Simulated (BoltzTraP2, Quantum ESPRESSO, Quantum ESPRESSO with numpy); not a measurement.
# Carriers in GaN, part 4 of 4

How do electrons and holes move in GaN? Find the band edges, their curvature and the transport coefficients against doping.

Quantum ESPRESSO 7.5; DFT PBEsol, scalar-relativistic, plane waves, PseudoDojo norm-conserving pseudopotentials.

So far, gap on the ground-state mesh (eV): step 2 (a first look on a coarse mesh) 1.70.

### Step 6. Boltzmann transport at constant relaxation time

The bands are interpolated by star functions and summed on a fine mesh. With rigid bands and one relaxation time τ, the Seebeck coefficient is free of τ and the conductivities scale with it.

This step: DFT PBEsol, scalar-relativistic, plane waves, PseudoDojo norm-conserving pseudopotentials (Quantum ESPRESSO with numpy post-processing).

Numbers from this step:

* hole density-of-states mass at 300 K: 2.88 m_e, all valleys
* electron density-of-states mass at 300 K: 0.156 m_e, all valleys; rough where light
* gap used: 1.705 eV

Rigid bands, constant relaxation time; rows that the mesh does not resolve are left out; x, y and z agree. Transport, by row, the first 40 of 44 rows:

| T (K) | doping (cm^-3, + holes) | mu - E_VBM (eV) | S x (uV/K) | sigma/tau x (1/(Ω m s)) | kappa_e/tau x (W/(m K s)) | S² sigma/tau x (W/(m K² s)) | R_H, B along z (cm³/C) | Lorenz number (1e-8 V²/K²) | conductivity mass (m_e) | minority/majority carriers | mean S with tau ~ 1/DOS (uV/K) |
| --- | --- | --- | --- | --- | --- | --- | --- | --- | --- | --- | --- |
| 300 | -1.00e21 | 2.942 | -9.6 | 6.24e19 | 4.59e14 | 5.72e9 | -0.00616 | 2.45 | 0.452 | 4.70e-51 | -0.3 |
| 300 | -3.00e20 | 2.413 | -14.8 | 2.71e19 | 1.99e14 | 5.94e9 | -0.0207 | 2.45 | 0.312 | 1.20e-41 | 0.4 |
| 300 | -1.00e20 | 2.103 | -26.9 | 1.17e19 | 8.53e13 | 8.51e9 | -0.0626 | 2.42 | 0.24 | 5.80e-36 | -11.6 |
| 300 | -3.00e19 | 1.903 | -54.4 | 4.21e18 | 2.94e13 | 1.24e10 | -0.209 | 2.33 | 0.201 | 4.50e-32 | -26.5 |
| 300 | -1.00e18 | 1.699 | -258.6 | 1.69e17 | 9.54e11 | 1.13e10 | -6.25 | 1.89 | 0.167 | 3.50e-27 | -200.8 |
| 300 | -1.00e17 | 1.635 | -452 | 1.70e16 | 9.42e10 | 3.47e9 | -62.7 | 1.85 | 0.166 | 4.20e-25 | -392.4 |
| 300 | 1.00e17 | 0.1838 | 835.3 | 3.12e15 | 1.63e10 | 2.17e9 | 64.1 | 1.74 | 0.904 | 4.30e-25 | 793.1 |
| 300 | 1.00e18 | 0.1242 | 636.9 | 3.12e16 | 1.63e11 | 1.26e10 | 6.41 | 1.74 | 0.904 | 4.30e-27 | 594.8 |
| 300 | 3.00e18 | 0.0957 | 542.3 | 9.35e16 | 4.89e11 | 2.75e10 | 2.13 | 1.74 | 0.904 | 4.70e-28 | 500.4 |
| 300 | 1.00e19 | 0.0641 | 438.8 | 3.12e17 | 1.63e12 | 6.01e10 | 0.639 | 1.75 | 0.904 | 4.20e-29 | 397.4 |
| 300 | 3.00e19 | 0.0343 | 344.8 | 9.37e17 | 4.94e12 | 1.11e11 | 0.212 | 1.76 | 0.902 | 4.40e-30 | 304.9 |
| 300 | 1.00e20 | -0.0015 | 243.4 | 3.13e18 | 1.69e13 | 1.86e11 | 0.0624 | 1.8 | 0.899 | 3.30e-31 | 207.3 |
| 300 | 3.00e20 | -0.0432 | 156.3 | 9.37e18 | 5.44e13 | 2.29e11 | 0.0202 | 1.93 | 0.902 | 2.20e-32 | 124.9 |
| 300 | 1.00e21 | -0.1182 | 81.9 | 3.02e19 | 1.99e14 | 2.03e11 | 0.00572 | 2.2 | 0.933 | 3.60e-34 | 56.6 |
| 600 | -3.00e20 | 2.407 | -30.4 | 2.70e19 | 3.89e14 | 2.49e10 | -0.0208 | 2.4 | 0.314 | 7.20e-21 | -4.4 |
| 600 | -1.00e20 | 2.095 | -53.3 | 1.16e19 | 1.60e14 | 3.29e10 | -0.0627 | 2.31 | 0.243 | 9.10e-18 | -20 |
| 600 | -3.00e19 | 1.889 | -102.3 | 4.09e18 | 5.25e13 | 4.28e10 | -0.21 | 2.14 | 0.207 | 1.60e-15 | -58 |
| 600 | -1.00e19 | 1.776 | -169.2 | 1.47e18 | 1.76e13 | 4.22e10 | -0.629 | 1.99 | 0.191 | 4.30e-14 | -116.8 |
| 600 | -3.00e18 | 1.692 | -260.4 | 4.59e17 | 5.22e12 | 3.11e10 | -2.1 | 1.89 | 0.184 | 7.40e-13 | -202.2 |
| 600 | -1.00e18 | 1.628 | -351.1 | 1.55e17 | 1.73e12 | 1.91e10 | -6.29 | 1.86 | 0.182 | 7.60e-12 | -290.7 |
| 600 | -1.00e17 | 1.506 | -547.6 | 1.56e16 | 1.72e11 | 4.67e9 | -62.9 | 1.85 | 0.181 | 8.10e-10 | -486.3 |
| 600 | 1.00e17 | 0.4232 | 918.8 | 3.05e15 | 3.26e10 | 2.58e9 | 59.3 | 1.78 | 0.923 | 8.10e-10 | 877.4 |
| 600 | 1.00e18 | 0.3041 | 720.4 | 3.05e16 | 3.26e11 | 1.58e10 | 5.93 | 1.78 | 0.923 | 8.10e-12 | 679 |
| 600 | 3.00e18 | 0.2472 | 625.7 | 9.16e16 | 9.77e11 | 3.59e10 | 1.98 | 1.78 | 0.923 | 9.00e-13 | 584.4 |
| 600 | 1.00e19 | 0.1846 | 522.1 | 3.05e17 | 3.26e12 | 8.32e10 | 0.592 | 1.78 | 0.923 | 8.00e-14 | 480.8 |
| 600 | 3.00e19 | 0.1268 | 427.8 | 9.15e17 | 9.81e12 | 1.67e11 | 0.197 | 1.79 | 0.924 | 8.80e-15 | 386.7 |
| 600 | 1.00e20 | 0.0611 | 325.3 | 3.04e18 | 3.30e13 | 3.22e11 | 0.0588 | 1.81 | 0.925 | 7.40e-16 | 284.9 |
| 600 | 3.00e20 | -0.0054 | 234.3 | 9.09e18 | 1.01e14 | 4.99e11 | 0.0194 | 1.86 | 0.93 | 6.80e-17 | 195.4 |
| 600 | 1.00e21 | -0.1008 | 143.5 | 2.97e19 | 3.57e14 | 6.11e11 | 0.00561 | 2 | 0.949 | 3.20e-18 | 108.8 |
| 900 | -3.00e20 | 2.398 | -45.7 | 2.66e19 | 5.65e14 | 5.55e10 | -0.0209 | 2.36 | 0.317 | 8.30e-14 | -8.7 |
| 900 | -1.00e20 | 2.081 | -79 | 1.13e19 | 2.24e14 | 7.05e10 | -0.0632 | 2.21 | 0.25 | 1.50e-11 | -33.2 |
| 900 | -3.00e19 | 1.865 | -142.3 | 3.92e18 | 7.14e13 | 7.94e10 | -0.211 | 2.02 | 0.216 | 8.00e-10 | -87.8 |
| 900 | -1.00e19 | 1.735 | -219.6 | 1.39e18 | 2.40e13 | 6.70e10 | -0.634 | 1.92 | 0.203 | 1.30e-8 | -160 |
| 900 | -3.00e18 | 1.624 | -316 | 4.28e17 | 7.18e12 | 4.27e10 | -2.11 | 1.86 | 0.198 | 1.80e-7 | -253.6 |
| 900 | -1.00e18 | 1.534 | -408.4 | 1.44e17 | 2.39e12 | 2.40e10 | -6.34 | 1.85 | 0.196 | 1.70e-6 | -345.1 |
| 900 | -1.00e17 | 1.353 | -605.7 | 1.44e16 | 2.42e11 | 5.30e9 | -63.4 | 1.86 | 0.195 | 1.80e-4 | -542 |
| 900 | 1.00e17 | 0.6828 | 968.3 | 2.98e15 | 6.07e10 | 2.79e9 | 56.5 | 2.26 | 0.947 | 1.80e-4 | 797.3 |
| 900 | 1.00e18 | 0.5042 | 771.8 | 2.97e16 | 4.84e11 | 1.77e10 | 5.69 | 1.81 | 0.947 | 1.80e-6 | 726.9 |
| 900 | 3.00e18 | 0.4189 | 677.2 | 8.92e16 | 1.45e12 | 4.09e10 | 1.9 | 1.8 | 0.947 | 2.00e-7 | 633.5 |
| 900 | 1.00e19 | 0.3253 | 573.5 | 2.97e17 | 4.83e12 | 9.78e10 | 0.569 | 1.8 | 0.948 | 1.80e-8 | 530 |

Mean of the diagonal. Table of Seebeck coefficient by p-type doping:

| p-type doping (cm^-3) | 300 K (μV/K) | 600 K (μV/K) | 900 K (μV/K) |
| --- | --- | --- | --- |
| 1.0e17 | 835 | 919 | 968 |
| 1.0e18 | 637 | 720 | 772 |
| 3.0e18 | 542 | 626 | 677 |
| 1.0e19 | 439 | 522 | 574 |
| 3.0e19 | 345 | 428 | 479 |
| 1.0e20 | 243 | 325 | 376 |
| 3.0e20 | 156 | 234 | 284 |
| 1.0e21 | 81.9 | 144 | 188 |

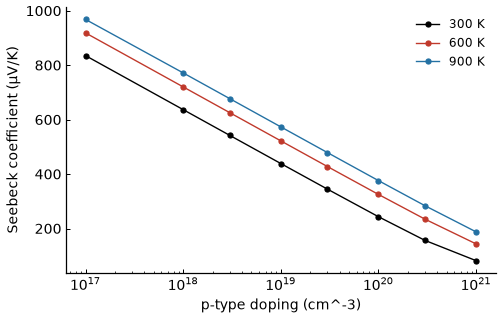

Seebeck coefficient against p-type doping.

The density of states by energy, zero at the valence-band maximum; read off at these points:

| energy (eV) | density of states (states/eV/cell) |
| --- | --- |
| -1.50 | 1.29 |
| -1.32 | 1.42 |
| -1.00 | 1.42 |
| -0.50 | 0.612 |
| 0.00 | 0.02 |
| 0.50 | 0 |
| 1.00 | 0 |
| 1.50 | 0 |
| 2.00 | 0.011 |
| 2.50 | 0.024 |
| 3.00 | 0.047 |

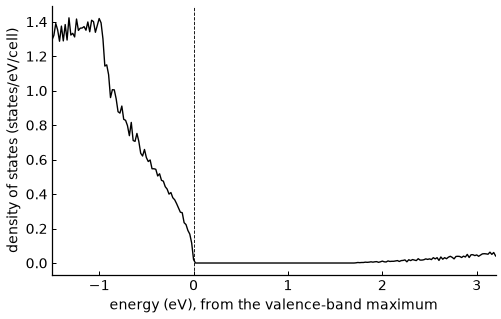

Density of states, plotted against energy.

Settings: bands on 24×24×24 points, 2526 star functions (5 a point), sums on 120×120×120; no shift of the gap.

The thermal density-of-states mass of electrons, 0.16 mₑ, agrees with 0.15 mₑ from the curvature and the valley count.

### Step 7. The same bands in BoltzTraP2

A public code on the same bands checks the own sums.

This step: DFT PBEsol, scalar-relativistic, plane waves, PseudoDojo norm-conserving pseudopotentials; rigid bands, constant relaxation time (BoltzTraP2 26.3.1).

Run with:

```
btp2 -vv -n 8 interpolate -m 3 -e -0.1 -E 0.1 x.save
btp2 -vv -n 8 integrate interpolation.bt2 300:801:250
```

Numbers of over 12 decimals in the logs are rounded to 6 here.

What it wrote:

```text
[... loader messages cut ...]
INFO    │ successfully loaded a Quantum ESPRESSO calculation
INFO    │ Fermi energy: 0.384234
INFO    │ Number of independent second-order linear response tensors: 1
INFO    │ Nvalence (before BANDANA) = 18
INFO    │ BANDANA output
INFO    │ 6 0.123391 0.384234 True
INFO    │ 7 0.223057 0.384234 True
INFO    │ 8 0.248902 0.384234 True
INFO    │ 9 0.446895 0.633962 True
INFO    │ Nvalence (after BANDANA chops off low and high lying bands) = 6.0
INFO    │ there are 413 irreducible k points in the input
INFO    │ 1239 irreducible k points have been requested
INFO    │ 48 unique rotations
INFO    │ 59472 total k points in the sphere
INFO    │ 1477 irreducible k points have been generated
INFO    │ the interpolation took 1.31 s
INFO    │ about to save the results to <dir>
INFO    │ saving the results took 0.119 s
INFO    │ successfully loaded a BT2 calculation
INFO    │ Fermi energy: 0.384234
INFO    │ sucessfully loaded interpolation.bt2
INFO    │ rebuilding the bands took 1.11 s
INFO    │ computing the DOS took 0.395 s
INFO    │ smoothing the DOS took 0.00106 s
INFO    │ Temperatures: [300. 550. 800.]
INFO    │ Fermi level from DFT: 0.384234
INFO    │ Refined Fermi level: 0.415777
INFO    │ Intrinsic chemical potential for each T: [0.41577734 0.41577734 0.41577734]
INFO    │ Chemical potentials: [0.14710608 0.14758077 0.14805545 0.14853014 0.14900482 0.1494795
INFO    │  ...
INFO    │ computing the FD moments took 0.536 s
INFO    │ trace output file: interpolation.trace
INFO    │ conductivity/seebeck output file: interpolation.condtens
INFO    │ Hall coefficient output file: interpolation.halltens
INFO    │ JSON output file: interpolation.btj
```

Wall time 9.3 s (8 threads of AMD EPYC 7R43, shared host); peak memory 0.42 GiB.

Resolved: 1.6 or more steps of the interpolation mesh to the thermal or Fermi wavevector, and some 400 points in the thermal shell; interpolated between the rows of .condtens and .halltens to the stated doping; x, y and z agree. Transport, by row:

| T (K) | doping (cm^-3, + holes) | mu - E_VBM (eV) | S x (uV/K) | sigma/tau x (1/(Ω m s)) | kappa_e/tau x (W/(m K s)) | R_H xyz, B along z (cm³/C) | resolved by the mesh |
| --- | --- | --- | --- | --- | --- | --- | --- |
| 300 | -1.00e21 | 2.938 | 5 | 6.94e19 | 4.14e14 | -0.00555 | no |
| 300 | -3.00e20 | 2.41 | 7.4 | 2.46e19 | 2.22e14 | -0.023 | no |
| 300 | -1.00e20 | 2.103 | -40.4 | 1.01e19 | 9.86e13 | -0.0721 | no |
| 300 | -3.00e19 | 1.902 | -33.7 | 3.77e18 | 3.41e13 | -0.234 | no |
| 300 | -1.00e19 | 1.801 | -110.5 | 1.41e18 | 1.03e13 | -0.687 | no |
| 300 | -1.00e18 | 1.698 | -249.2 | 1.80e17 | 8.21e11 | -5.86 | no |
| 300 | 1.00e18 | 0.1244 | 636.8 | 3.07e16 | 1.58e11 | 6.24 | yes |
| 300 | 1.00e19 | 0.0642 | 438.6 | 3.08e17 | 1.59e12 | 0.626 | yes |
| 300 | 3.00e19 | 0.0344 | 344.4 | 9.26e17 | 4.82e12 | 0.21 | yes |
| 300 | 1.00e20 | -0.0017 | 242.2 | 3.11e18 | 1.66e13 | 0.064 | yes |
| 300 | 3.00e20 | -0.0435 | 153.7 | 9.28e18 | 5.52e13 | 0.0211 | no |
| 300 | 1.00e21 | -0.1194 | 85.2 | 3.01e19 | 2.00e14 | 0.00555 | no |
| 550 | -1.00e21 | 2.937 | -13.4 | 6.39e19 | 8.12e14 | -0.00602 | yes |
| 550 | -3.00e20 | 2.408 | -24.8 | 2.69e19 | 3.68e14 | -0.0209 | no |
| 550 | -1.00e20 | 2.096 | -50.6 | 1.14e19 | 1.54e14 | -0.0637 | no |
| 550 | -3.00e19 | 1.893 | -97.6 | 4.07e18 | 5.09e13 | -0.211 | no |
| 550 | -1.00e19 | 1.781 | -160.4 | 1.45e18 | 1.67e13 | -0.646 | no |
| 550 | -1.00e18 | 1.64 | -333.7 | 1.56e17 | 1.66e12 | -6.36 | no |
| 550 | 1.00e18 | 0.2722 | 709.5 | 3.04e16 | 2.99e11 | 6 | yes |
| 550 | 1.00e19 | 0.1626 | 511.4 | 3.04e17 | 3.01e12 | 0.6 | yes |
| 550 | 3.00e19 | 0.1095 | 417.1 | 9.13e17 | 9.08e12 | 0.2 | yes |
| 550 | 1.00e20 | 0.0488 | 314.7 | 3.04e18 | 3.06e13 | 0.0597 | yes |
| 550 | 3.00e20 | -0.0136 | 224.4 | 9.08e18 | 9.46e13 | 0.0196 | yes |
| 550 | 1.00e21 | -0.1055 | 135.9 | 2.98e19 | 3.31e14 | 0.00559 | yes |
| 800 | -1.00e21 | 2.931 | -23.6 | 6.26e19 | 1.21e15 | -0.00613 | yes |
| 800 | -3.00e20 | 2.401 | -40.1 | 2.69e19 | 5.06e14 | -0.0208 | yes |
| 800 | -1.00e20 | 2.086 | -69.9 | 1.14e19 | 2.06e14 | -0.0631 | no |
| 800 | -3.00e19 | 1.875 | -131.8 | 3.99e18 | 6.53e13 | -0.21 | no |
| 800 | -1.00e19 | 1.75 | -205.3 | 1.40e18 | 2.23e13 | -0.64 | no |
| 800 | -1.00e18 | 1.566 | -390.1 | 1.46e17 | 2.25e12 | -6.41 | no |
| 800 | 1.00e18 | 0.4354 | 757 | 2.99e16 | 4.28e11 | 5.76 | yes |
| 800 | 1.00e19 | 0.2763 | 558.9 | 2.99e17 | 4.32e12 | 0.576 | yes |
| 800 | 3.00e19 | 0.1997 | 464.5 | 8.97e17 | 1.30e13 | 0.192 | yes |
| 800 | 1.00e20 | 0.1136 | 361.7 | 2.99e18 | 4.35e13 | 0.0573 | yes |
| 800 | 3.00e20 | 0.0294 | 269.7 | 8.93e18 | 1.32e14 | 0.0189 | yes |
| 800 | 1.00e21 | -0.0828 | 174.9 | 2.94e19 | 4.57e14 | 0.00551 | yes |

Where its mesh resolves the carriers it lies within 2 µV/K of the own sums, in the mean over directions.

### Step 8. Results

```json
{
 "gap": "1.705 eV, direct",
 "valence-band maximum": "Γ",
 "conduction-band minimum": "Γ",
 "electron masses (mₑ)": "0.154, 0.154, 0.154",
 "hole masses along [100], from the top branch down (mₑ)": "0.871, 0.871, 0.158",
 "hole masses along [111], from the top branch down (mₑ)": "1.96, 1.96, 0.132",
 "Seebeck coefficient at 300 K, p-type 1e19 cm⁻³ (x, y, z)": "439, 439, 439 µV/K"
}
```

**Reading.** GaN has a direct gap of 1.71 eV at this level, from Γ to Γ, with conductivity masses of 0.15 mₑ (from the curvature) for electrons and 0.90 mₑ (thermal average) for holes. The conduction valley is nearly isotropic. The valence top is 3-fold degenerate, so holes have several branches whose masses depend on direction. Spin–orbit coupling, left out here, would split a branch off, which lowers the hole density of states and the p-type Seebeck coefficient. At 1e20 cm⁻³ and 300 K the power factor over τ is larger for holes, by a factor of 22; equal relaxation times are assumed, which favours heavy bands. BoltzTraP2 and the finer own interpolation differ by 0 µV/K in the median over 4 shared points, 1 at most. In a two-band k·p picture mₑ/m* = 1 + E_P/E_g, which gives a Kane energy of 9 eV: the mass scales with the gap, so a level that opens the gap makes the electrons heavier. Between 1e17 and 1e18 cm⁻³ the Seebeck coefficient of holes falls by 198 µV/K, the (k/e) ln 10 = 198 µV/K a decade of a non-degenerate gas. Semilocal functionals usually give gaps that are too small, and light masses that are too light along with them. Spin–orbit coupling is left out, which can shift and split bands of the heavier elements.

[Launcher and loader lines and one remark on files are left out of these logs.]

[Logs are printed without paths, hosts, clocks, repeated set-up lines and the standing remarks that a program may print on its own settings, such as how far it seeks lower states.]

[Hosts, paths, dates, database ids (printed as entryN), source tags and the programs' standing remarks are cut or masked in the printed files.]
